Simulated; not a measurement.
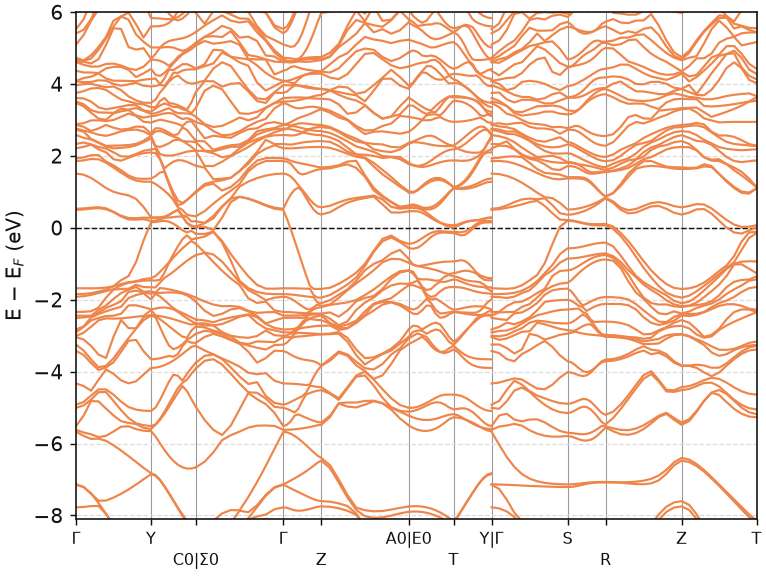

Band structure. Energies are counted from the Fermi level.

Structure: Ta₃TiGe₈, space group C222, 12 atoms in the cell.

Level of theory: DFT PBE, scalar-relativistic, plane waves, PAW, no spin polarisation, 8×8×4 k mesh, 420 eV cutoff, Gaussian smearing of 0.1 eV.

> Metal, semiconductor or insulator?

A metal: bands cross the Fermi level along this path.

> Which levels at Γ lie nearest to the Fermi level?

At Γ the nearest levels lie 1.68 eV below and 0.50 eV above the Fermi level.

The structure is an invented one, so it need not be a known or stable phase. Spin-orbit coupling is left out, which matters for Ta.

Run time: the PBE single point behind this (12 atoms in its input) took 2.9 min on 4 threads of Arm Neoverse V2, with a peak memory of 2.1 GiB. The host was shared, and the program was a development build.
